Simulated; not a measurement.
## Run report: GaAs, geometry relaxation

The run: geometry relaxation of GaAs (2 atoms in the cell). Method and program: DFT PBE+D3(BJ), scalar-relativistic, plane waves, PAW, no spin polarisation.

The structure derives from an entry of the Crystallography Open Database. Figures and captions count atoms from 1; the log counts them from 0 in places.

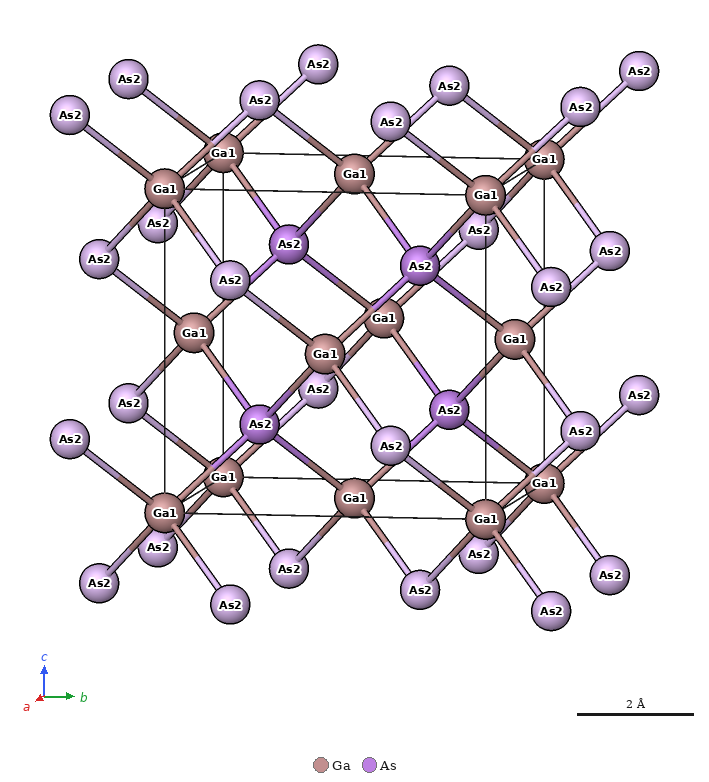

*The starting structure (ball-and-stick view of the cell 4 times as large as that of the calculation, set on its symmetry axes, seen slightly off an axis; neighbours outside the cell are drawn fainter; atoms are numbered from 1 in the order of the input). An atom can appear more than once, as a periodic image.*

The input:
```yaml
crystal:
  lattice:
    - [0.0, 2.82685, 2.82685]
    - [2.82685, 0.0, 2.82685]
    - [2.82685, 2.82685, 0.0]
  atoms:
    - { symbol: Ga, position: [0.0, 0.0, 0.0] }
    - { symbol: As, position: [0.25, 0.25, 0.25] }
basis:
  ecutwfc: 420
kpoints:
  mp_grid: { grid: [12, 12, 12] }
hamiltonian:
  xc: pbe
  dispersion: d3bj
scf:
  occupations: { method: gaussian, width: 0.02 }
output:
  forces: true
  stress: true
  eigenvalues: true
relax:
  adjacent_minimum: "off"
  f_tol: 0.005
  max_steps: 80
  cell: { stress_tol: 0.05 }
```

Launched with:
```bash
dft run input.yaml --threads 8 --pin off --max-ram 22528MiB --backend cpu --events-out ev --progress --plain --runs-dir out
```

The program's output:
```
Engine: dft, x86_64-unknown-linux-gnu
Pseudopotentials: kind: paw
Pseudopotential: Ga, paw, valence charge 13, recommended cutoff 420 eV (normal), Ga.paw
Pseudopotential: As, paw, valence charge 15, recommended cutoff 420 eV (normal), As.paw
Functional definition: PBE
  parameter kappa = 0.804
  parameter beta = 0.06672455060314922
  exchange = pbe_x(kappa = kappa, mu = beta*pi^2/3)
  correlation = pbe_c(beta = beta)
Crystal: 2 atoms, lattice volume = 45.179 Å³
Basis set: ecut = 420 eV, 893 PW (Γ), exchange–correlation on 54×54×54 points (8 copies of the dense FFT grid, shifted against one another)
Bands: 18, of which v1, the nominal top of the filled ones, is band 14 counted from 1 (13 counted from 0)
Symmetry: 24 space group operations
Space group: F-43m (ITA 216), of the structure as read, at distance tolerance 3.6e-5 Å
k-points: 72 of 1728 (time reversal used)
Non-local potential: Ga, projectors of the file, l = 0: 2, l = 1: 2, l = 2: 3, l = 3: 1
Non-local potential: As, projectors of the file, l = 0: 2, l = 1: 2, l = 2: 3, l = 3: 1
PAW form: soft (Blöchl's): semilocal exchange-correlation on the pseudo side does not see the compensation charge
PAW one-centre angular grid: Ga, 590 points (default); XC on 64 Gauss nodes
PAW one-centre angular grid: As, 590 points (default); XC on 64 Gauss nodes
Initial density: superposition of atomic densities (neutral atoms: chi_scale 0, normalization atom), corrected by the library's trained network
Initial wavefunctions: pseudopotential atomic-orbital guess
Functional: x = pbe(κ = 0.804, μ = 0.2195149727645171), c = pbe(β = 0.06672455060314922)
SCF iter   1: F=—  HF=-8640.489570 eV  |F-HF|=—  |Δ(HF+E_count)|=         —  Δρ=1.88e-3  dr2=2.71e-3  ethr=1.77e-3  ⟨swp⟩=6.0  Hψ=6101  notcnv=0
preconditioner: auto → none  [insulator: Δε(μ)=0.507 eV  Ē_g=15.488 eV  σ=0.020 eV  W_gap=1.00  n_scr=14 (ndim 8)  ℏωp=23.4 eV  f_vac=0.086  D(μ)=0.00/eV (n_scr^D=0)  ε∞_Penn≈3.3]
SCF iter   2: F=—  HF=-8640.488607 eV  |F-HF|=—  |Δ(HF+E_count)|=   9.63e-4  Δρ=9.10e-4  dr2=3.20e-4  ethr=9.66e-6  ⟨swp⟩=2.0  Hψ=2808  notcnv=0
SCF iter   3: F=—  HF=-8640.488530 eV  |F-HF|=—  |Δ(HF+E_count)|=   7.77e-5  Δρ=2.76e-4  dr2=4.03e-5  ethr=1.14e-6  ⟨swp⟩=2.0  Hψ=2125  notcnv=0
SCF iter   4: F=—  HF=-8640.488545 eV  |F-HF|=—  |Δ(HF+E_count)|=   1.51e-5  Δρ=1.43e-4  dr2=1.23e-5  ethr=1.44e-7  ⟨swp⟩=2.0  Hψ=1857  notcnv=0
SCF iter   5: F=—  HF=-8640.488552 eV  |F-HF|=—  |Δ(HF+E_count)|=   7.46e-6  Δρ=3.97e-5  dr2=7.73e-7  ethr=4.41e-8  ⟨swp⟩=2.0  Hψ=1584  notcnv=0
SCF iter   6: F=-8640.488553 eV  HF=-8640.488553 eV  |F-HF|=3.61e-9  |Δ(HF+E_count)|=   5.17e-7  Δρ=6.22e-6  dr2=2.39e-8  ethr=3.57e-10  ⟨swp⟩=3.0  Hψ=5482  notcnv=0
SCF 1 converged in 6 iterations: F = -8640.488553 eV  dr2 = 2.39e-8
  greatest PAW one-centre occupation: 0.999 electrons in one spin orbital (limit 2), on the As atom at site 1 (counted from 0), in its partial waves of l = 2
relax step   1: F+E_penalty+E_count = -8640.48855273 eV  Δ(F+E_penalty+E_count) = +0.000e0 eV  max|allowed force component| = 1.295e-16 eV/Å  Δτ_max = 0.0000 Å  P = +0.816 GPa  Ω = 45.179 Å³  (6 SCF iters, dr2 threshold 1.00e-7 eV, accepted)
Crystal: 2 atoms, lattice volume = 45.613 Å³
Initial density: handed on by an earlier stage of this run
Initial wavefunctions: those handed on with the density
iter 1 solved again at ethr=2.84e-7 eV; its pass at ethr=3.10e-3 eV (dr2=7.95e-5 eV) is discarded
SCF iter   1: F=—  HF=-8640.489754 eV  |F-HF|=—  |Δ(HF+E_count)|=         —  Δρ=3.63e-4  dr2=7.48e-5  ethr=2.84e-7  ⟨swp⟩=2.0  Hψ=7287  notcnv=0
preconditioner: auto → none  [insulator: Δε(μ)=0.445 eV  Ē_g=15.427 eV  σ=0.020 eV  W_gap=1.00  n_scr=14 (ndim 8)  ℏωp=23.3 eV  f_vac=0.083  D(μ)=0.00/eV (n_scr^D=0)  ε∞_Penn≈3.3]
SCF iter   2: F=—  HF=-8640.489753 eV  |F-HF|=—  |Δ(HF+E_count)|=   9.01e-7  Δρ=1.74e-4  dr2=1.40e-5  ethr=2.67e-7  ⟨swp⟩=2.0  Hψ=1491  notcnv=0
SCF iter   3: F=—  HF=-8640.489757 eV  |F-HF|=—  |Δ(HF+E_count)|=   4.19e-6  Δρ=3.39e-5  dr2=8.24e-7  ethr=5.00e-8  ⟨swp⟩=3.0  Hψ=2076  notcnv=0
SCF iter   4: F=-8640.489757 eV  HF=-8640.489757 eV  |F-HF|=3.19e-8  |Δ(HF+E_count)|=   1.93e-7  Δρ=1.16e-5  dr2=3.50e-8  ethr=7.14e-10  ⟨swp⟩=5.8  Hψ=6086  notcnv=0
SCF 2 converged in 4 iterations: F = -8640.489757 eV  dr2 = 3.50e-8
relax step   2: F+E_penalty+E_count = -8640.48975700 eV  Δ(F+E_penalty+E_count) = -1.204e-3 eV  max|allowed force component| = 3.412e-17 eV/Å  Δτ_max = 0.0000 Å  P = +0.147 GPa  Ω = 45.613 Å³  energy of the carried Pulay correction = -9.194e-5 eV  (4 SCF iters, dr2 threshold 2.00e-7 eV, accepted)
Crystal: 2 atoms, lattice volume = 45.710 Å³
iter 1 solved again at ethr=1.36e-8 eV; its pass at ethr=3.10e-3 eV (dr2=3.80e-6 eV) is discarded
SCF iter   1: F=—  HF=-8640.489783 eV  |F-HF|=—  |Δ(HF+E_count)|=         —  Δρ=8.16e-5  dr2=3.63e-6  ethr=1.36e-8  ⟨swp⟩=2.0  Hψ=7153  notcnv=0
preconditioner: auto → none  [insulator: Δε(μ)=0.429 eV  Ē_g=15.418 eV  σ=0.020 eV  W_gap=1.00  n_scr=14 (ndim 8)  ℏωp=23.3 eV  f_vac=0.081  D(μ)=0.00/eV (n_scr^D=0)  ε∞_Penn≈3.3]
SCF iter   2: F=—  HF=-8640.489782 eV  |F-HF|=—  |Δ(HF+E_count)|=   8.71e-7  Δρ=4.05e-5  dr2=7.40e-7  ethr=1.30e-8  ⟨swp⟩=2.0  Hψ=1517  notcnv=0
SCF iter   3: F=-8640.489782 eV  HF=-8640.489782 eV  |F-HF|=4.06e-8  |Δ(HF+E_count)|=   3.50e-7  Δρ=8.29e-6  dr2=3.06e-8  ethr=1.94e-10  ⟨swp⟩=3.0  Hψ=5463  notcnv=0
SCF 3 converged in 3 iterations: F = -8640.489782 eV  dr2 = 3.06e-8
relax step   3: F+E_penalty+E_count = -8640.48978223 eV  Δ(F+E_penalty+E_count) = -2.523e-5 eV  max|allowed force component| = 2.797e-17 eV/Å  Δτ_max = 0.0000 Å  P = +0.004 GPa  Ω = 45.710 Å³  energy of the carried Pulay correction = -1.123e-4 eV  (3 SCF iters, dr2 threshold 5.42e-8 eV, accepted)
Initial wavefunctions: pseudopotential atomic-orbital guess (no wavefunctions were taken with the density)
iter 1 solved again at ethr=2.82e-7 eV; its pass at ethr=3.10e-3 eV (dr2=7.88e-5 eV) is discarded
SCF iter   1: F=—  HF=-8640.489899 eV  |F-HF|=—  |Δ(HF+E_count)|=         —  Δρ=9.32e-6  dr2=2.89e-8  ethr=2.82e-7  ⟨swp⟩=3.0  Hψ=9145  notcnv=0
eigensolver tolerance schedule: the retry pair's looser diagonalisation over-reported the residual by 2727.96 of it (diagonalisation noise at 0.33 of the residual, at the tolerance the schedule requests for it); recorded, not acted on — ethr = c·dr2/N_el stays at c = 1.0e-1
preconditioner: auto → none  [insulator: Δε(μ)=0.429 eV  Ē_g=15.419 eV  σ=0.020 eV  W_gap=1.00  n_scr=14 (ndim 8)  ℏωp=23.3 eV  f_vac=0.079  D(μ)=0.00/eV (n_scr^D=0)  ε∞_Penn≈3.3]
SCF iter   2: F=—  HF=-8640.489893 eV  |F-HF|=—  |Δ(HF+E_count)|=   5.78e-6  Δρ=1.16e-5  dr2=3.03e-8  ethr=1.03e-10  ⟨swp⟩=2.0  Hψ=2304  notcnv=0
SCF iter   3: F=—  HF=-8640.489893 eV  |F-HF|=—  |Δ(HF+E_count)|=   4.47e-9  Δρ=3.23e-6  dr2=2.45e-9  ethr=1.03e-10  ⟨swp⟩=2.0  Hψ=1844  notcnv=0
SCF iter   4: F=—  HF=-8640.489893 eV  |F-HF|=—  |Δ(HF+E_count)|=   2.79e-9  Δρ=1.22e-6  dr2=8.85e-10  ethr=8.76e-12  ⟨swp⟩=2.0  Hψ=1944  notcnv=0
SCF iter   5: F=—  HF=-8640.489893 eV  |F-HF|=—  |Δ(HF+E_count)|=  3.80e-10  Δρ=1.72e-7  dr2=2.02e-11  ethr=3.16e-12  ⟨swp⟩=2.0  Hψ=2304  notcnv=0
SCF iter   6: F=-8640.489893 eV  HF=-8640.489893 eV  |F-HF|=0.00e0  |Δ(HF+E_count)|=  1.82e-11  Δρ=3.65e-8  dr2=3.43e-13  ethr=1.00e-12  ⟨swp⟩=5.0  Hψ=5469  notcnv=0
SCF 4 converged in 6 iterations: F = -8640.489893 eV  dr2 = 3.43e-13
relax step   4: F+E_penalty+E_count = -8640.48989284 eV  Δ(F+E_penalty+E_count) = -1.106e-4 eV  max|allowed force component| = 4.879e-17 eV/Å  Δτ_max = 0.0000 Å  P = +0.004 GPa  Ω = 45.710 Å³  stress off target by 3.97e-3 GPa  SCF on the basis re-selected at this cell (its energy is not comparable with the rows above)  (6 SCF iters)
```

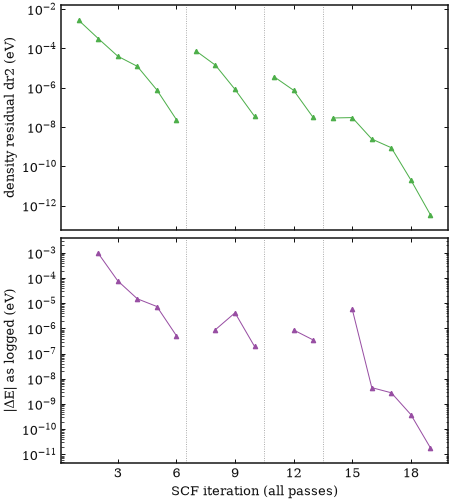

*Convergence of the self-consistent field: density residual dr2 and size of the energy change against the SCF iteration. The dotted lines part the SCF passes of the relaxation: geometry steps, rejected trials and re-solves on a re-selected basis.*

The passes take 6, 4, 3 and 6 iterations.

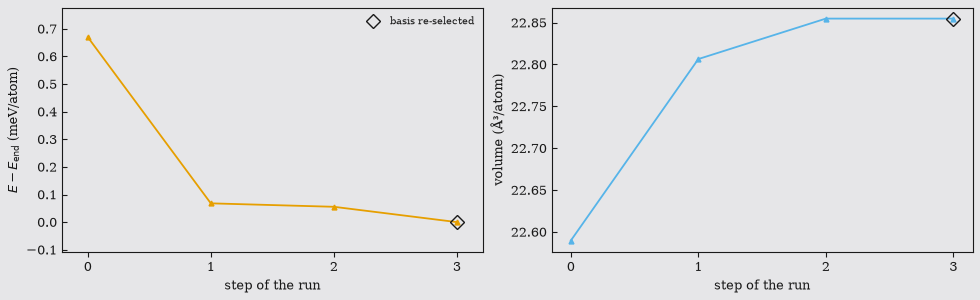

*Progress of the relaxation, step by step (the first geometry is step 0 here and step 1 in the log).*

After 2 geometry steps the energy has fallen by 0.6 meV per atom. All forces vanish by symmetry, so only the cell relaxes. The pressure goes from 0.82 to 0.00 GPa. No atom moves by more than 0.005 Å relative to the cell. The volume changes by +1.2 %, with a = b = c 5.654 → 5.676 Å (+0.4 %). Among the contacts that change: Ga1–As2 2.448 → 2.458 Å. The space group stays F-43m (No. 216). A last SCF at the same geometry on a re-selected plane-wave basis shifts the energy by −0.1 meV per atom. (Atoms are counted from 1 in the order of the input.)

```
basis re-selected at this cell: Δ(F+E_penalty+E_count) = -1.106e-4 eV, ΔP = +0.000 GPa vs the last step (what re-selecting the basis moved, of the pressure what is left beyond the Pulay correction that the steps carried, after the strain that the cell walked since its last selection, with what the two solves' SCF thresholds leave and, on support functions, any second-order correction that the steps lacked; it is no measure of the basis error at this ecutwfc). This SCF's stress stands 3.97e-3 GPa from its target on what of the cell is left free (relax.cell.stress_tol is 5.00e-2 GPa) and its largest allowed force component is 4.88e-17 eV/Å (relax.f_tol is 5.00e-3 eV/Å): within both
SCF converged after 6 iterations
Free energy (F): -8640.489893 eV
Harris-Foulkes:  -8640.489893 eV  (|F-HF|=0.00e0)
Internal energy: -8640.489893 eV  (E = F + TS)
E sigma→0 (E₀):  -8640.489893 eV
Fermi energy:    8.238933 eV
--- Per-component energies (eV) ---
  E_band       = -315.789738
  E_kinetic    = 219.153681
  E_local      = -3932.413440  (includes V_loc(G=0)·N_el)
  E_nonlocal   = -245.802687
  E_hartree    = 1980.074278
  E_xc         = -148.344689
  E_vxc        = -137.321458  (∫ρ·V_xc dr)
  E_paw        = -3824.268211  (= ΣΔE_a)
  E_vpaw       = -179.554249  (= ΣTr[D̂ρ^β])
  E_aug_tail   = -0.000121  (compensation charges beyond the density's cutoff)
  E_ewald      = -2688.246962
  E_disp       = -0.641742  (pairwise vdW)
  E_smearing   = -0.000000  (= −TS)
  E_closure    = -0.000000  (closes the sum)
  Σ components = -8640.489893   (vs F -8640.489893, Δ=0.00e0)
--- Forces (eV/Å), atoms counted from 1 ---
  atom   1  Ga     0.00000000    -0.00000000    -0.00000000
  atom   2  As    -0.00000000    -0.00000000     0.00000000
  max |Σ_I F_I| component: 8.75e-17 eV/Å
--- Stress (GPa, compression-positive) ---
        0.003974       0.000000       0.000000
        0.000000       0.003974       0.000000
        0.000000       0.000000       0.003974
  P = ⅓ Tr σ = 0.0040 GPa (0.040 kbar)
--- Band table (eV; the first three rows and the last of 72) ---
  k-point 0: bands = ["-27.1003", "-27.1003", "-27.1003", "-27.0910", "-27.0910", "-6.7353", "-6.7353", "-6.7353", "-6.6591", "-6.6591", "-4.6203", "8.0239", "8.0239", "8.0239", "8.4530", "11.7617", "11.7617", "11.7617"]
  k-point 1: bands = ["-27.1003", "-27.1003", "-27.1003", "-27.0910", "-27.0910", "-6.7413", "-6.7337", "-6.7337", "-6.6592", "-6.6592", "-4.5398", "6.7971", "7.9128", "7.9128", "9.3192", "11.9088", "11.9277", "11.9277"]
  k-point 2: bands = ["-27.1003", "-27.1001", "-27.1001", "-27.0910", "-27.0910", "-6.7571", "-6.7295", "-6.7295", "-6.6593", "-6.6593", "-4.3053", "5.3184", "7.6510", "7.6510", "9.6114", "12.3005", "12.3005", "12.6734"]
  k-point 71: bands = ["-27.1001", "-27.0997", "-27.0986", "-27.0911", "-27.0904", "-6.8315", "-6.7048", "-6.6925", "-6.6693", "-6.6556", "-2.1166", "1.4509", "4.5485", "4.7414", "12.5929", "12.7425", "13.4035", "14.0691"]
--- Relaxed structure (3 steps of the walk, 3 accepted, 1 SCFs on fresh bases) ---
  F+E_penalty+E_count = -8640.48989284 eV   max|allowed force component| = 4.879e-17 eV/Å   (the final SCF, on the basis selected at the relaxed cell)
  cell:  # Å, volume = 45.7097 Å³
    - [5.604909236185149e-34, 2.8378712043458196, 2.8378712043458196]
    - [2.8378712043458196, 4.432973668619163e-33, 2.8378712043458196]
    - [2.8378712043458196, 2.8378712043458196, 3.668667863684825e-33]
  atoms:
    - { symbol: Ga, position: [-7.395819490239975e-34, 6.57080903972742e-34, 7.055170013899308e-34] }
    - { symbol: As, position: [0.25, 0.25, 0.25] }
```

Trajectory as extended XYZ (Å, eV, eV/Å), 4 frames, from step=1 to step=4:
```
2
Lattice="0.0000 2.8268 2.8268 2.8268 0.0000 2.8268 2.8268 2.8268 0.0000" Properties=species:S:1:pos:R:3:forces:R:3 step=1 energy=-8640.48855 pressure_GPa=0.82
Ga    0.0000    0.0000    0.0000    0.0000   0.0000   0.0000
As    1.4134    1.4134    1.4134    0.0000   0.0000   0.0000
2
Lattice="0.0000 2.8359 2.8359 2.8359 0.0000 2.8359 2.8359 2.8359 0.0000" Properties=species:S:1:pos:R:3:forces:R:3 step=2 energy=-8640.48976 pressure_GPa=0.15
Ga    0.0000    0.0000    0.0000    0.0000   0.0000   0.0000
As    1.4179    1.4179    1.4179    0.0000   0.0000   0.0000
2
Lattice="0.0000 2.8379 2.8379 2.8379 0.0000 2.8379 2.8379 2.8379 0.0000" Properties=species:S:1:pos:R:3:forces:R:3 step=3 energy=-8640.48978 pressure_GPa=0.00
Ga    0.0000    0.0000    0.0000    0.0000   0.0000   0.0000
As    1.4189    1.4189    1.4189    0.0000   0.0000   0.0000
2
Lattice="0.0000 2.8379 2.8379 2.8379 0.0000 2.8379 2.8379 2.8379 0.0000" Properties=species:S:1:pos:R:3:forces:R:3 step=4 energy=-8640.48989 pressure_GPa=0.00
Ga    0.0000    0.0000    0.0000    0.0000   0.0000   0.0000
As    1.4189    1.4189    1.4189    0.0000   0.0000   0.0000
```

Key numbers:

| quantity | value |
| --- | --- |
| outcome | converged |
| space group (tolerance 0.01 Å) | F-43m (216) |
| electrons treated | 28 |
| free energy | −8640.4899 eV |
| Fermi energy | 8.239 eV |
| gap on the k-point mesh | 0.43 eV |
| pressure | 0.00 GPa |
| final volume | 45.71 Å³ |
| largest force (length of the vector) at the end | under 0.001 eV/Å |
| final cell | a = 4.013 Å, b = 4.013 Å, c = 4.013 Å, α = 60.00°, β = 60.00°, γ = 60.00° |
| hardware | 8 threads of Intel Xeon @ 2.70GHz, 189 GiB of memory available, shared host |
| wall time | 8.7 s (CPU time 52 s) |
| peak memory | 0.51 GiB |
